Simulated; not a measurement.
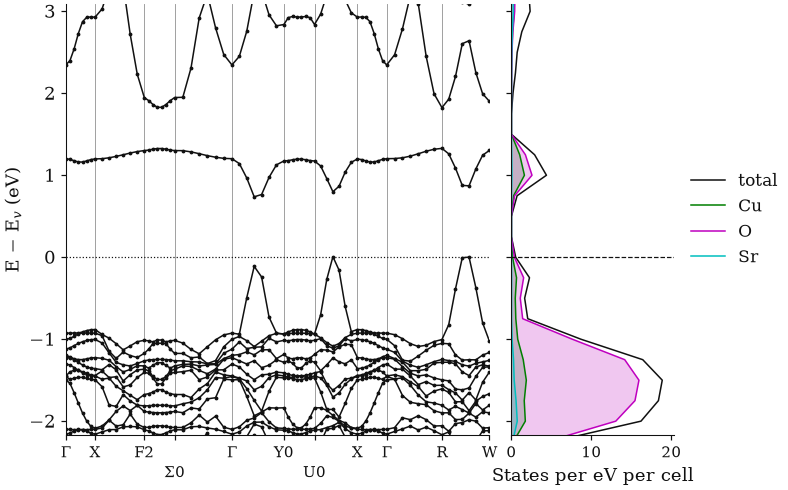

Band structure and density of states. Energies are counted from the top of the valence band. The path runs straight from each named point to the next. The partial curves are projected on Löwdin-orthogonalised atomic shells.

Calculation on Sr2CuO3, space group Immm, 12 atoms in the cell, a database entry, rescaled.

Level of theory: DFT with PBE, PAW plane waves, Ueff = 6.84 eV on Cu d, spin-polarised, 6×3×6 k mesh, 420 eV cutoff.

> What does the band structure say about the gap?

The material is gapped. The gap along this path is 0.73 eV and indirect, from the valence-band top between U0 and X to the conduction-band bottom between Γ and Y0; the smallest direct gap is 0.79 eV, between U0 and X. Points of the k mesh off the path narrow it to 0.67 eV.

> The run is spin-polarised and the atoms carry moments, yet one set of bands shows. Why?

The order is antiferromagnetic: the moments cancel, and along this path the two spins have the same bands.

> What is the character of the states on either side of the gap?

By projected weight, the top eV of the valence band is O (70 %) and Cu (30 %); the bottom eV of the conduction band is O (60 %) and Cu (40 %).

> What are the direct gaps at W, Γ and R?

The direct gaps are 2.33 eV at W, 2.13 eV at Γ and 2.33 eV at R.

> Where is the tallest peak in the window, and which states make it?

The tallest peak in the window is at −1.5 eV; by projected weight it is O (90 %).

The atoms aren't at rest in this cell (largest force 0.5 eV/Å), so the relaxed material can differ. Some starting moments didn't survive the run. The cell is at 6 GPa in this functional.

The run behind this (12 atoms in its input) needed 2.1 min (wall time) on 2 threads of Intel Xeon 6975P-C (Granite Rapids), with a peak memory of 1.9 GiB. Command: `dft run input.yaml --threads 2 --pin off --max-ram 5120MiB --backend cpu --events-out ev --progress --plain --runs-dir out`. The host was shared, and the program was a development build.
